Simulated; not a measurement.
**The vacancy V_Ca in CaO (Fm-3m) at charge 0**

One charge state (0) of a vacancy in CaO (Fm-3m), run in a cell of 54 host atoms with 1 Ca taken out.

Program: an electronic-structure code. Level of theory: plane-wave PAW DFT, r2SCAN; relaxation and single points of a defect supercell. Results are calculated unless marked as measured.

### 1. The starting structure

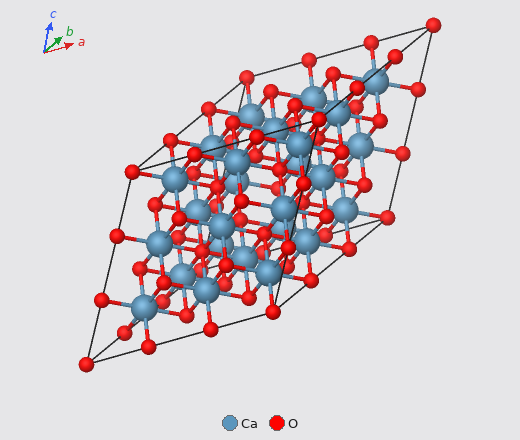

The starting structure, seen from a free direction (calcium blue, oxygen red). Bonds to atoms that aren't drawn are left out. Some periodic images of atoms are drawn too.

The cell holds 53 atoms: 26 Ca and 27 O. Its edges and angles: a = 10.020 Å, b = 10.020 Å, c = 10.020 Å, α = 60.0°, β = 60.0°, γ = 60.0°. It derives from CaO (space group Fm-3m). Nearest the centre at fractional (0.667, 0.667, 0.333): O28 at 2.36 Å, O32 at 2.36 Å, O44 at 2.36 Å, O34 at 2.36 Å, O50 at 2.36 Å, O46 at 2.36 Å, Ca15 at 3.34 Å, Ca39 at 3.34 Å.

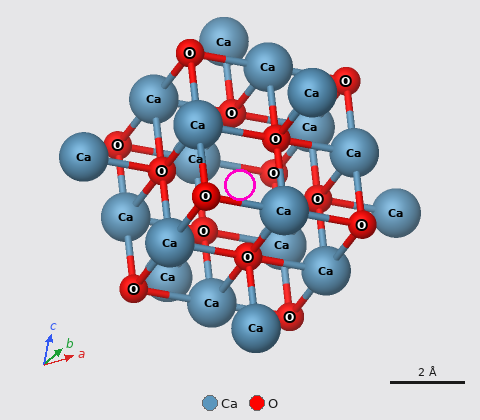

The atoms within 5 Å of the centre. A ring marks the centre wherever it is empty.

Screening for the image-charge correction: ε∞ = 3.85, ε0 = 16.67, computed on the host (DFPT, PBEsol, on the r2SCAN cell), and a cell off the functional's own equilibrium shifts the ionic part.

The relaxed host is scaled by −1.5 % along all axes; the dielectric constants are those of the unstrained host.

The cell's shortest repeat is 10.0 Å.

### 2. Relaxation, r2SCAN

Each atom starts 0.05 Å or so off its site in a random direction: a symmetric start keeps its symmetry, and would miss off-centre moves and Jahn–Teller distortions. Forces are taken at one point at (¼, ¼, ¼).

A first try with fixed occupations did not converge (60 cycles in all, 58 s). This run has a Fermi–Dirac width of 0.01 eV.

File q0.relax_smeared/input.yaml:

```yaml
crystal:
  lattice:
    - [0.0, 7.085181, 7.085181]
    - [7.085181, 0.0, 7.085181]
    - [7.085181, 7.085181, 0.0]
  atoms:
    - { symbol: Ca, position: [0.0, 0.0, 0.0] }
    - { symbol: O, position: [0.16666667, 0.16666667, 0.16666667] }
    - { symbol: Ca, position: [0.0, 0.0, 0.33333333] }
    - { symbol: O, position: [0.16666667, 0.16666667, 0.5] }
    - { symbol: Ca, position: [0.0, 0.0, 0.66666667] }
    - { symbol: O, position: [0.16666667, 0.16666667, 0.83333333] }
    - { symbol: Ca, position: [0.0, 0.33333333, 0.0] }
    - { symbol: O, position: [0.16666667, 0.5, 0.16666667] }
    - { symbol: Ca, position: [0.0, 0.33333333, 0.33333333] }
    - { symbol: O, position: [0.16666667, 0.5, 0.5] }
    - { symbol: Ca, position: [0.0, 0.33333333, 0.66666667] }
    - { symbol: O, position: [0.16666667, 0.5, 0.83333333] }
    - { symbol: Ca, position: [0.0, 0.66666667, 0.0] }
    - { symbol: O, position: [0.16666667, 0.83333333, 0.16666667] }
    - { symbol: Ca, position: [0.0, 0.66666667, 0.33333333] }
    - { symbol: O, position: [0.16666667, 0.83333333, 0.5] }
    - { symbol: Ca, position: [0.0, 0.66666667, 0.66666667] }
    - { symbol: O, position: [0.16666667, 0.83333333, 0.83333333] }
    - { symbol: Ca, position: [0.33333333, 0.0, 0.0] }
    - { symbol: O, position: [0.5, 0.16666667, 0.16666667] }
    - { symbol: Ca, position: [0.33333333, 0.0, 0.33333333] }
    - { symbol: O, position: [0.5, 0.16666667, 0.5] }
    - { symbol: Ca, position: [0.33333333, 0.0, 0.66666667] }
    - { symbol: O, position: [0.5, 0.16666667, 0.83333333] }
    - { symbol: Ca, position: [0.33333333, 0.33333333, 0.0] }
    - { symbol: O, position: [0.5, 0.5, 0.16666667] }
    - { symbol: Ca, position: [0.33333333, 0.33333333, 0.33333333] }
    - { symbol: O, position: [0.5, 0.5, 0.5] }
    - { symbol: Ca, position: [0.33333333, 0.33333333, 0.66666667] }
    - { symbol: O, position: [0.5, 0.5, 0.83333333] }
    - { symbol: Ca, position: [0.33333333, 0.66666667, 0.0] }
    - { symbol: O, position: [0.5, 0.83333333, 0.16666667] }
    - { symbol: Ca, position: [0.33333333, 0.66666667, 0.33333333] }
    - { symbol: O, position: [0.5, 0.83333333, 0.5] }
    - { symbol: Ca, position: [0.33333333, 0.66666667, 0.66666667] }
    - { symbol: O, position: [0.5, 0.83333333, 0.83333333] }
    - { symbol: Ca, position: [0.66666667, 0.0, 0.0] }
    - { symbol: O, position: [0.83333333, 0.16666667, 0.16666667] }
    - { symbol: Ca, position: [0.66666667, 0.0, 0.33333333] }
    - { symbol: O, position: [0.83333333, 0.16666667, 0.5] }
    - { symbol: Ca, position: [0.66666667, 0.0, 0.66666667] }
    - { symbol: O, position: [0.83333333, 0.16666667, 0.83333333] }
    - { symbol: Ca, position: [0.66666667, 0.33333333, 0.0] }
    - { symbol: O, position: [0.83333333, 0.5, 0.16666667] }
    - { symbol: Ca, position: [0.66666667, 0.33333333, 0.33333333] }
    - { symbol: O, position: [0.83333333, 0.5, 0.5] }
    - { symbol: Ca, position: [0.66666667, 0.33333333, 0.66666667] }
    - { symbol: O, position: [0.83333333, 0.5, 0.83333333] }
    - { symbol: Ca, position: [0.66666667, 0.66666667, 0.0] }
    - { symbol: O, position: [0.83333333, 0.83333333, 0.16666667] }
    - { symbol: O, position: [0.83333333, 0.83333333, 0.5] }
    - { symbol: Ca, position: [0.66666667, 0.66666667, 0.66666667] }
    - { symbol: O, position: [0.83333333, 0.83333333, 0.83333333] }
  host:
    repeats: [3, 3, 3]
    atoms:
      - { symbol: Ca, position: [0.0, 0.0, 0.0] }
      - { symbol: O, position: [0.5, 0.5, 0.5] }
basis:
  ecutwfc: 500
  xc_grid: 2
hamiltonian:
  xc: r2scan
  pseudopotentials: { kind: paw, paw: { folder: soft_1 } }
kpoints:
  mp_grid: { grid: [1, 1, 1], shift: [0.25, 0.25, 0.25] }
scf:
  occupations: { method: fermi_dirac, width: 0.01 }
  max_iter: 60
output:
  forces: true
  charged_corrections:
    epsilon: 3.85
    static_epsilon: 16.67
    defect_position: [0.666667, 0.666667, 0.333333]
relax:
  f_tol: 0.02
  max_steps: 80
  random_displacement: { amplitude: 0.05, seed: 3788 }
checkpoint:
  write: "../q0.relax_smeared.run"
  compress: false
  write_wavefunctions: true
  write_every: 100000
```

On the command line:

```sh
dft run input.yaml --threads 4 --pin off --max-ram 15073MiB --backend cpu --events-out ev --progress --plain --runs-dir out
```

Numbers of over 12 decimals in the logs are rounded to 6 here.

Output:

```text
[... repeated set-up lines and file paths are left out, and long positions are rounded to six places ...]
Engine: dft, aarch64-unknown-linux-gnu
Pseudopotentials: kind: paw
Pseudopotential: Ca, paw, valence charge 10, recommended cutoff 500 eV (meta_gga), soft_1/Ca.paw
Pseudopotential: O, paw, valence charge 6, recommended cutoff 500 eV (meta_gga), soft_1/O.paw
Functional definition: r2SCAN
  parameter k0 = 0.174
  parameter k1 = 0.065
  parameter a1 = 4.9479
  exchange = r2scan_x(k0 = k0, k1 = k1, a1 = a1)
  correlation = r2scan_c
Crystal: 53 atoms, lattice volume = 711.349 Å³
Basis set: ecut = 500 eV, 18149 PW (Γ), exchange–correlation on 150×150×150 points (8 copies of the dense FFT grid, shifted against one another)
Bands: 264, of which v1, the nominal top of the filled ones, is band 211 counted from 1 (210 counted from 0)
Symmetry: 1 space group operations
k-points: 1
Non-local potential: Ca, projectors of the file, l = 0: 3, l = 1: 2, l = 2: 2
Non-local potential: O, projectors of the file, l = 0: 2, l = 1: 2, l = 2: 1
PAW form: soft (Blöchl's): semilocal exchange-correlation on the pseudo side does not see the compensation charge
PAW frozen core: Ca, regenerated for the run's functional (the file was generated under x = pbe(κ = 0.804, μ = 0.219515), c = pbe(β = 0.066725))
PAW frozen core: O, regenerated for the run's functional (the file was generated under x = pbe(κ = 0.804, μ = 0.219515), c = pbe(β = 0.066725))
PAW one-centre angular grid: Ca, 302 points (default); XC on 160 Gauss nodes
PAW one-centre angular grid: O, 302 points (default); XC on 160 Gauss nodes
Initial density: superposition of atomic densities (chi_scale 0.1, normalization cell, long waves kept (reshape's long-wave potential 0.26 eV rms))
Initial wavefunctions: pseudopotential atomic-orbital guess
Functional: x = r2scan, c = r2scan; τ floored in thin density (d = 2e-4 eV/Å³)
SCF iter   1: F=—  HF=-62814.335838 eV  |F-HF|=—  |Δ(HF+E_count)|=         —  Δρ=9.30e-2  dr2=6.49e1  dr2_τ=1.62e0  ethr=3.10e-3  ⟨swp⟩=7.0  Hψ=1123  notcnv=0  defer=43
preconditioner: auto → Resta (q_TF=auto, 2.501 Å⁻¹)  ε∞=3.3  [insulator: Δε(μ)=0.069 eV  Ē_g=17.777 eV  σ=0.010 eV  W_gap=0.94  n_scr=168 (ndim 8)  ℏωp=26.8 eV  f_vac=0.001  D(μ)=11.79/eV (n_scr^D=58)  ε∞_Penn≈3.3]
SCF iter   2: F=—  HF=-62808.198715 eV  |F-HF|=—  |Δ(HF+E_count)|=    6.14e0  Δρ=5.26e-2  dr2=2.20e1  dr2_τ=2.49e0  ethr=3.10e-3  ⟨swp⟩=3.0  Hψ=609  notcnv=0  defer=46
SCF iter   3: F=—  HF=-62807.651983 eV  |F-HF|=—  |Δ(HF+E_count)|=   5.47e-1  Δρ=3.88e-2  dr2=1.28e1  dr2_τ=9.31e-1  ethr=3.10e-3  ⟨swp⟩=2.0  Hψ=395  notcnv=0  defer=46
SCF iter   4: F=—  HF=-62807.896508 eV  |F-HF|=—  |Δ(HF+E_count)|=   2.45e-1  Δρ=4.14e-2  dr2=1.63e1  dr2_τ=8.95e-1  ethr=3.04e-3  ⟨swp⟩=3.0  Hψ=335  notcnv=0  defer=46
SCF iter   5: F=—  HF=-62808.063776 eV  |F-HF|=—  |Δ(HF+E_count)|=   1.67e-1  Δρ=3.59e-2  dr2=1.21e1  dr2_τ=7.07e-1  ethr=3.04e-3  ⟨swp⟩=2.0  Hψ=418  notcnv=0  defer=46
SCF iter   6: F=—  HF=-62807.807045 eV  |F-HF|=—  |Δ(HF+E_count)|=   2.57e-1  Δρ=3.00e-2  dr2=8.26e0  dr2_τ=4.84e-1  ethr=2.86e-3  ⟨swp⟩=2.0  Hψ=332  notcnv=0  defer=46
SCF iter   7: F=—  HF=-62807.429380 eV  |F-HF|=—  |Δ(HF+E_count)|=   3.78e-1  Δρ=2.38e-2  dr2=5.14e0  dr2_τ=2.53e-1  ethr=1.96e-3  ⟨swp⟩=2.0  Hψ=237  notcnv=0  defer=46
SCF iter   8: F=—  HF=-62807.231740 eV  |F-HF|=—  |Δ(HF+E_count)|=   1.98e-1  Δρ=1.32e-2  dr2=1.42e0  dr2_τ=4.28e-2  ethr=1.22e-3  ⟨swp⟩=1.0  Hψ=304  notcnv=0  defer=46
SCF iter   9: F=—  HF=-62807.169165 eV  |F-HF|=—  |Δ(HF+E_count)|=   6.26e-2  Δρ=1.20e-2  dr2=1.24e0  dr2_τ=5.29e-2  ethr=3.36e-4  ⟨swp⟩=2.0  Hψ=236  notcnv=0  defer=46
SCF iter  10: F=—  HF=-62807.244508 eV  |F-HF|=—  |Δ(HF+E_count)|=   7.53e-2  Δρ=1.67e-2  dr2=2.60e0  dr2_τ=9.41e-2  ethr=2.94e-4  ⟨swp⟩=2.0  Hψ=248  notcnv=0  defer=46
SCF iter  11: F=—  HF=-62807.169644 eV  |F-HF|=—  |Δ(HF+E_count)|=   7.49e-2  Δρ=7.68e-3  dr2=5.38e-1  dr2_τ=1.92e-2  ethr=2.94e-4  ⟨swp⟩=1.0  Hψ=304  notcnv=0  defer=46
SCF iter  12: F=—  HF=-62807.165597 eV  |F-HF|=—  |Δ(HF+E_count)|=   4.05e-3  Δρ=9.28e-3  dr2=8.76e-1  dr2_τ=3.05e-2  ethr=1.27e-4  ⟨swp⟩=2.0  Hψ=219  notcnv=0  defer=46
SCF iter  13: F=—  HF=-62807.159928 eV  |F-HF|=—  |Δ(HF+E_count)|=   5.67e-3  Δρ=8.93e-3  dr2=7.18e-1  dr2_τ=2.91e-2  ethr=1.27e-4  ⟨swp⟩=1.0  Hψ=218  notcnv=0  defer=46
SCF iter  14: F=—  HF=-62807.140073 eV  |F-HF|=—  |Δ(HF+E_count)|=   1.99e-2  Δρ=1.52e-3  dr2=1.47e-2  dr2_τ=9.24e-4  ethr=1.27e-4  ⟨swp⟩=1.0  Hψ=218  notcnv=0  defer=46
SCF iter  15: F=—  HF=-62807.142186 eV  |F-HF|=—  |Δ(HF+E_count)|=   2.11e-3  Δρ=2.73e-3  dr2=7.46e-2  dr2_τ=2.71e-3  ethr=3.49e-6  ⟨swp⟩=2.0  Hψ=310  notcnv=0  defer=46
SCF iter  16: F=—  HF=-62807.141118 eV  |F-HF|=—  |Δ(HF+E_count)|=   1.07e-3  Δρ=2.18e-3  dr2=4.82e-2  dr2_τ=2.29e-3  ethr=3.49e-6  ⟨swp⟩=2.0  Hψ=306  notcnv=0  defer=46
SCF iter  17: F=—  HF=-62807.139637 eV  |F-HF|=—  |Δ(HF+E_count)|=   1.48e-3  Δρ=8.53e-4  dr2=6.02e-3  dr2_τ=4.12e-4  ethr=3.49e-6  ⟨swp⟩=2.0  Hψ=226  notcnv=0  defer=46
SCF iter  18: F=—  HF=-62807.138882 eV  |F-HF|=—  |Δ(HF+E_count)|=   7.55e-4  Δρ=6.51e-4  dr2=3.73e-3  dr2_τ=1.53e-4  ethr=1.43e-6  ⟨swp⟩=1.0  Hψ=218  notcnv=0  defer=46
SCF iter  19: F=—  HF=-62807.138799 eV  |F-HF|=—  |Δ(HF+E_count)|=   8.30e-5  Δρ=1.50e-4  dr2=1.79e-4  dr2_τ=8.50e-6  ethr=8.84e-7  ⟨swp⟩=1.0  Hψ=218  notcnv=0  defer=46
SCF iter  20: F=—  HF=-62807.138822 eV  |F-HF|=—  |Δ(HF+E_count)|=   2.25e-5  Δρ=1.73e-4  dr2=2.50e-4  dr2_τ=1.03e-5  ethr=4.24e-8  ⟨swp⟩=2.0  Hψ=281  notcnv=0  defer=46
SCF iter  21: F=—  HF=-62807.138826 eV  |F-HF|=—  |Δ(HF+E_count)|=   4.62e-6  Δρ=1.41e-4  dr2=2.04e-4  dr2_τ=9.92e-6  ethr=4.24e-8  ⟨swp⟩=2.0  Hψ=235  notcnv=0  defer=46
SCF iter  22: F=—  HF=-62807.138825 eV  |F-HF|=—  |Δ(HF+E_count)|=   1.17e-6  Δρ=1.63e-4  dr2=2.28e-4  dr2_τ=1.13e-5  ethr=4.24e-8  ⟨swp⟩=1.0  Hψ=218  notcnv=0  defer=46
SCF iter  23: F=—  HF=-62807.138821 eV  |F-HF|=—  |Δ(HF+E_count)|=   3.81e-6  Δρ=5.30e-5  dr2=2.36e-5  dr2_τ=5.07e-7  ethr=4.24e-8  ⟨swp⟩=1.0  Hψ=218  notcnv=0  defer=46
SCF iter  24: F=—  HF=-62807.138823 eV  |F-HF|=—  |Δ(HF+E_count)|=   1.75e-6  Δρ=7.66e-5  dr2=5.41e-5  dr2_τ=2.13e-6  ethr=5.60e-9  ⟨swp⟩=2.0  Hψ=219  notcnv=0  defer=46  recentre
SCF iter  25: F=—  HF=-62807.138822 eV  |F-HF|=—  |Δ(HF+E_count)|=   7.86e-7  Δρ=3.74e-5  dr2=1.33e-5  dr2_τ=7.27e-7  ethr=5.60e-9  ⟨swp⟩=2.0  Hψ=219  notcnv=0  defer=46
SCF iter  26: F=-62807.138820 eV  HF=-62807.138822 eV  |F-HF|=2.07e-6  |Δ(HF+E_count)|=   1.77e-7  Δρ=1.74e-5  dr2=2.65e-6  dr2_τ=2.26e-7  ethr=2.37e-9  ⟨swp⟩=3.0  Hψ=533  notcnv=0
SCF 1 converged in 26 iterations: F = -62807.138820 eV  dr2 = 2.65e-6
  greatest PAW one-centre occupation: 0.995 electrons in one spin orbital (limit 2), on the Ca atom at site 4 (counted from 0), in its partial waves of l = 0
relax step   1: F+E_penalty+E_count = -62807.13882008 eV  Δ(F+E_penalty+E_count) = +0.000e0 eV  max|allowed force component| = 1.492e0 eV/Å  Δτ_max = 0.0000 Å  (26 SCF iters, dr2 threshold 1.00e-5 eV, accepted)
[... the SCF cycles and remarks between the steps are left out from here to the last step ...]
relax step   2: F+E_penalty+E_count = -62808.50344194 eV  Δ(F+E_penalty+E_count) = -1.365e0 eV  max|allowed force component| = 5.968e-1 eV/Å  Δτ_max = 0.1997 Å  (15 SCF iters, dr2 threshold 1.00e-4 eV, accepted)
relax step   3: F+E_penalty+E_count = -62808.67693981 eV  Δ(F+E_penalty+E_count) = -1.735e-1 eV  max|allowed force component| = 2.264e-2 eV/Å  Δτ_max = 0.0568 Å  (14 SCF iters, dr2 threshold 2.23e-5 eV, accepted)
relax step   4: F+E_penalty+E_count = -62808.67694932 eV  Δ(F+E_penalty+E_count) = -9.506e-6 eV  max|allowed force component| = 2.190e-2 eV/Å  Δτ_max = 0.0000 Å  (8 SCF iters, accepted)
SCF iter   1: F=—  HF=-62808.677521 eV  |F-HF|=—  |Δ(HF+E_count)|=         —  Δρ=4.55e-4  dr2=2.12e-3  dr2_τ=3.27e-3  ethr=4.16e-6  ⟨swp⟩=6.0  Hψ=609  notcnv=0  defer=46
SCF iter   2: F=—  HF=-62808.678273 eV  |F-HF|=—  |Δ(HF+E_count)|=   7.52e-4  Δρ=3.32e-4  dr2=1.05e-3  dr2_τ=1.76e-5  ethr=5.02e-7  ⟨swp⟩=2.0  Hψ=490  notcnv=0  defer=46
SCF iter   3: F=—  HF=-62808.678223 eV  |F-HF|=—  |Δ(HF+E_count)|=   5.02e-5  Δρ=2.65e-4  dr2=8.58e-4  dr2_τ=8.98e-6  ethr=2.50e-7  ⟨swp⟩=3.0  Hψ=405  notcnv=0  defer=46
SCF iter   4: F=—  HF=-62808.678165 eV  |F-HF|=—  |Δ(HF+E_count)|=   5.84e-5  Δρ=1.35e-4  dr2=2.40e-4  dr2_τ=3.03e-6  ethr=2.03e-7  ⟨swp⟩=1.0  Hψ=218  notcnv=0  defer=46
SCF iter   5: F=—  HF=-62808.678141 eV  |F-HF|=—  |Δ(HF+E_count)|=   2.35e-5  Δρ=6.31e-5  dr2=5.47e-5  dr2_τ=7.65e-7  ethr=5.68e-8  ⟨swp⟩=1.0  Hψ=218  notcnv=0  defer=46
SCF iter   6: F=—  HF=-62808.677354 eV  |F-HF|=—  |Δ(HF+E_count)|=   7.87e-4  Δρ=4.63e-5  dr2=3.12e-5  dr2_τ=2.31e-7  ethr=1.30e-8  ⟨swp⟩=1.0  Hψ=218  notcnv=0  defer=46
SCF iter   7: F=—  HF=-62808.677353 eV  |F-HF|=—  |Δ(HF+E_count)|=   1.31e-6  Δρ=3.33e-5  dr2=1.50e-5  dr2_τ=1.57e-7  ethr=7.40e-9  ⟨swp⟩=1.0  Hψ=218  notcnv=0  defer=46
SCF iter   8: F=—  HF=-62808.677351 eV  |F-HF|=—  |Δ(HF+E_count)|=   1.77e-6  Δρ=1.75e-5  dr2=3.55e-6  dr2_τ=4.49e-8  ethr=3.55e-9  ⟨swp⟩=1.0  Hψ=218  notcnv=0  defer=46
SCF iter   9: F=—  HF=-62808.677351 eV  |F-HF|=—  |Δ(HF+E_count)|=   1.54e-7  Δρ=8.15e-6  dr2=7.73e-7  dr2_τ=1.15e-8  ethr=8.42e-10  ⟨swp⟩=2.0  Hψ=270  notcnv=0  defer=46
SCF iter  10: F=—  HF=-62808.677351 eV  |F-HF|=—  |Δ(HF+E_count)|=   2.64e-8  Δρ=6.14e-6  dr2=4.54e-7  dr2_τ=5.08e-9  ethr=1.83e-10  ⟨swp⟩=1.0  Hψ=218  notcnv=0  defer=46
SCF iter  11: F=—  HF=-62808.677351 eV  |F-HF|=—  |Δ(HF+E_count)|=   2.32e-8  Δρ=4.55e-6  dr2=2.71e-7  dr2_τ=2.41e-9  ethr=1.08e-10  ⟨swp⟩=1.0  Hψ=218  notcnv=0  defer=46
SCF iter  12: F=—  HF=-62808.677351 eV  |F-HF|=—  |Δ(HF+E_count)|=   2.14e-8  Δρ=2.99e-6  dr2=1.18e-7  dr2_τ=1.15e-9  ethr=6.43e-11  ⟨swp⟩=1.0  Hψ=218  notcnv=0  defer=46
SCF iter  13: F=-62808.677350 eV  HF=-62808.677351 eV  |F-HF|=3.96e-8  |Δ(HF+E_count)|=   9.23e-9  Δρ=1.89e-6  dr2=4.57e-8  dr2_τ=6.22e-10  ethr=2.37e-11  ⟨swp⟩=3.0  Hψ=587  notcnv=0
SCF 5 converged in 13 iterations: F = -62808.677350 eV  dr2 = 4.57e-8
relax step   5: F+E_penalty+E_count = -62808.67735048 eV  Δ(F+E_penalty+E_count) = -4.012e-4 eV  max|allowed force component| = 2.656e-3 eV/Å  Δτ_max = 0.0021 Å  (13 SCF iters, accepted)
NSCF: frozen V_eff on 1 k-points
the band table was solved once a step of the walk had ended and its energy, with any forces and stress, was formed, with the checks that follow a solve (1129 applications of the Hamiltonian). They found nothing against the state; [...]
iter 1 solved again at ethr=1.08e-11 eV; its pass at ethr=3.10e-3 eV (dr2=4.57e-8 eV) is discarded
SCF iter   1: F=—  HF=-62808.677351 eV  |F-HF|=—  |Δ(HF+E_count)|=         —  Δρ=1.89e-6  dr2=4.56e-8  dr2_τ=6.23e-10  ethr=1.08e-11  ⟨swp⟩=1.0  Hψ=734  notcnv=0
SCF iter   2: F=-62808.677350 eV  HF=-62808.677351 eV  |F-HF|=3.09e-8  |Δ(HF+E_count)|=   1.03e-9  Δρ=1.66e-6  dr2=3.46e-8  dr2_τ=3.69e-10  ethr=1.08e-11  ⟨swp⟩=3.0  Hψ=487  notcnv=0
SCF 6 converged in 2 iterations: F = -62808.677350 eV  dr2 = 3.46e-8
NSCF: frozen V_eff on 1 k-points
the band table was solved once a step of the walk had ended and its energy, with any forces and stress, was formed, with the checks that follow a solve (875 applications of the Hamiltonian). They found nothing against the state; [...]
SCF converged after 2 iterations
Free energy (F): -62808.677350 eV
Harris-Foulkes:  -62808.677351 eV  (|F-HF|=3.09e-8)
Internal energy: -62808.649625 eV  (E = F + TS)
E sigma→0 (E₀):  -62808.663488 eV
Entropy (-TS):   -0.027726 eV (-0.523 meV/atom)
Fermi energy:    7.409018 eV
--- Per-component energies (eV) ---
  E_band       = -2870.660624
  E_kinetic    = 11300.812470
  E_local      = -23875.428750  (includes V_loc(G=0)·N_el)
  E_nonlocal   = 3733.261643
  E_hartree    = 8029.751266
  E_xc         = -5282.654606
  E_vxc        = -7523.019514  (∫ρ·V_xc dr)
  E_paw        = -27099.601261  (= ΣΔE_a)
  E_vpaw       = -3027.246095  (= ΣTr[D̂ρ^β])
  E_aug_tail   = 0.007496  (compensation charges beyond the density's cutoff)
  E_vtau       = 461.448576  (kinetic-family band-sum trace: ∫τ·v_τ [+ j·A + Jᵃ·Aᵃ] dr)
  E_ewald      = -29608.198168
  E_core_change = -6.599714  (= ΣΔE_core)
  E_smearing   = -0.027726  (= −TS)
  E_closure    = -0.000000  (closes the sum)
  Σ components = -62808.677350   (vs F -62808.677350, Δ=0.00e0)
--- Forces (eV/Å), atoms counted from 1 ---
  atom   1  Ca    -0.00274655    -0.00155849    -0.00093348
  atom   2  O     -0.00048613    -0.00037387     0.00028248
  [... 25 atoms left out ...]
  atom  28  O      0.00003172     0.00009372     0.00110767
  [... 3 atoms left out ...]
  atom  32  O     -0.00106481     0.00033763    -0.00010409
  [... 1 atom left out ...]
  atom  34  O     -0.00042385     0.00012764    -0.00001697
  atom  35  Ca     0.00219003    -0.00057222     0.00066520
  [... 8 atoms left out ...]
  atom  44  O      0.00033775    -0.00092971     0.00047542
  atom  45  Ca    -0.00008197     0.00057740     0.00046162
  atom  46  O      0.00029519    -0.00009281    -0.00034457
  atom  47  Ca    -0.00073293     0.00172369     0.00120140
  [... 2 atoms left out ...]
  atom  50  O      0.00103578     0.00050401     0.00030601
  [... 1 atom left out ...]
  atom  52  Ca    -0.00083368    -0.00094290    -0.00058671
  [... 1 atom left out ...]
  max |Σ_I F_I| component: 1.30e-2 eV/Å
--- Band table (eV) ---
  k-point 0: bands = ["-31.3443", "-31.3142", "-31.2809", "-31.2784", [... 256 left out ...] "16.2099", "16.2101", "16.2241", "16.2963"]
--- Relaxed structure (5 steps of the walk, 5 accepted, 0 SCFs on fresh bases) ---
  F+E_penalty+E_count = -62808.67735048 eV   max|allowed force component| = 2.656e-3 eV/Å
  atoms:
    - { symbol: Ca, position: [0.000941, 0.001273, -0.001378] }
    - { symbol: O, position: [0.166498, 0.166796, 0.166649] }
    [... 25 atoms left out ...]
    - { symbol: O, position: [0.488643, 0.488940, 0.510824] }
    [... 3 atoms left out ...]
    - { symbol: O, position: [0.488657, 0.844584, 0.155192] }
    [... 1 atom left out ...]
    - { symbol: O, position: [0.488720, 0.844674, 0.510904] }
    - { symbol: Ca, position: [0.339509, 0.666810, 0.660007] }
    [... 8 atoms left out ...]
    - { symbol: O, position: [0.844294, 0.488940, 0.155188] }
    - { symbol: Ca, position: [0.666536, 0.339721, 0.333059] }
    - { symbol: O, position: [0.844393, 0.489010, 0.510899] }
    - { symbol: Ca, position: [0.666502, 0.339815, 0.660017] }
    [... 2 atoms left out ...]
    - { symbol: O, position: [0.844369, 0.844653, 0.155246] }
    [... 1 atom left out ...]
    - { symbol: Ca, position: [0.666482, 0.666769, 0.660140] }
    [... 1 atom left out ...]
```

Elapsed: 2.1 min, on 4 threads of Arm Neoverse V2, shared host; peak memory 1.8 GiB; 8 min of CPU time.

[end of part 1 of 2]

[Logs are printed without paths, hosts, clocks, repeated set-up lines and the standing remarks that a program may print on its own settings, such as how far it seeks lower states.]

[Hosts, paths, dates, database ids (printed as entryN), source tags and the programs' standing remarks are cut or masked in the printed files.]

[A defect's name tells the site on which it was built; relaxed atoms can leave that site.]

[For some hosts the program warned that the k-mesh of the response run may be too coarse for force constants and the static dielectric constant; such warnings are not shown here.]
